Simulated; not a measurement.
The crystal is CBrF3 (P2_1/c).

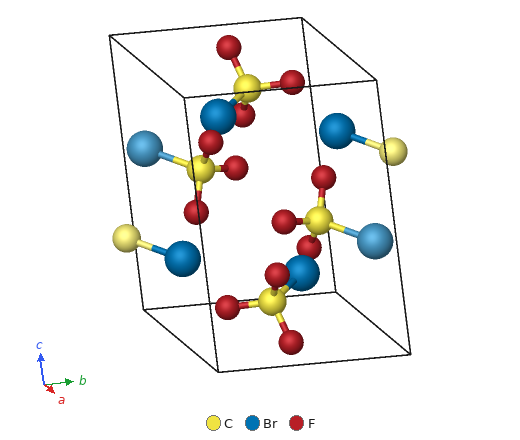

The structure (carbon yellow, bromine blue, fluorine red). Some periodic images of atoms are drawn too.

```xyz
20
Lattice="7.9616 0.0000 0.0000 0.0000 5.8533 0.0000 -3.0149 0.0000 7.5676" Properties=species:S:1:pos:R:3 pbc="T T T"
C     4.3117    0.6367    5.2030
C    -0.8724    3.5634    6.1483
C     0.6350    5.2166    2.3645
C     5.8192    2.2899    1.4193
Br    2.9205    5.1908    5.6126
Br    0.5188    2.2642    5.7388
Br    2.0263    0.6625    1.9550
Br    4.4279    3.5891    1.8288
F     5.1815    0.7125    6.2190
F    -1.7422    3.6391    5.1324
F    -0.2348    5.1408    1.3486
F     6.6890    2.2142    2.4352
F     3.7719    1.8474    5.0047
F    -0.3326    4.7740    6.3466
F     1.1748    4.0059    2.5628
F     5.2793    1.0793    1.2210
F     4.9749    0.2798    4.0970
F    -1.5356    3.2065    7.2544
F    -0.0281    5.5735    3.4706
F     6.4823    2.6468    0.3132
```

Geometry: measured cell, ions relaxed with PBE. The runs that relaxed it are not among those shown.

Gaps computed with an electronic-structure code without a self-energy: PBE 4.90 eV, PBE+SOC 4.85 eV, HSE06 6.45 eV and DDH-PBE0 9.19 eV.

**Question.** Estimate the G0W0@PBE gap with 2×2×2 mesh, 1052 empty bands, screening to 120 eV, PAW set soft_1 files.

About 9.01 eV: on its mesh the run moves the gap from 4.92 eV by +4.11 eV, and the mesh misses the edges by 0.02 eV. Among the scalar-relativistic levels given, DDH-PBE0 is nearest (+0.18 eV). Spin-orbit coupling is not in that value; its −0.05 eV at the PBE level would bring it to about 8.96 eV. Bands and cutoff are finite, so the gap is not at the basis limit. The miss can reach some tenths of an eV and take either sign; the mesh is an error of its own. The 2×2×2 mesh is coarse for this cell (its supercell is 12 Å along the shortest edge). The RPA ε∞ on it, from the PBE start, is 1.94, 2.13 and 2.16; such meshes misread the long-range screening, most where the gap is narrow. The many-body steps are scalar-relativistic: spin-orbit coupling is not in them.

Wall times in the study that this comes from, which may hold more runs than are used here (CBrF3, 20 atoms, cutoff 420 eV), all on 1 × NVIDIA H100 80GB HBM3 (shared by up to 6 runs) with 2 threads of AMD EPYC 7R13 (Zen 3), shared host:

| run | level | k-mesh | empty bands | screening cutoff | frequencies | wall time |
| --- | --- | --- | --- | --- | --- | --- |
| SCF and bands | PBE | 4×4×4 | – | – | – | 18 s |
| G0W0 | PBE | 2×2×2 | 1052 | 120 eV | contour deformation | 82 s |
| SCF and bands | HSE06 | 2×4×2 | – | – | – | 84 s |
| SCF and bands | PBE, spin-orbit | 4×4×4 | – | – | – | 20 s |
| SCF and bands | dielectric-dependent PBE0 | 2×4×2 | – | – | – | 1.7 min |

[Paths, hosts, dates, memory and timing lines, banners, echoed tables and standing remarks are left out of the program output.]

[Logs are printed without paths, hosts, clocks, repeated set-up lines and the standing remarks that a program may print on its own settings, such as how far it seeks lower states.]

[Runs of the session that timed out or met a known fault of the program may be left out.]

[Cells called generated may have been cut or substituted from an entry of the Crystallography Open Database or the Materials Project.]

[Hosts, paths, dates, database ids (printed as entryN), source tags and the programs' standing remarks are cut or masked in the printed files.]
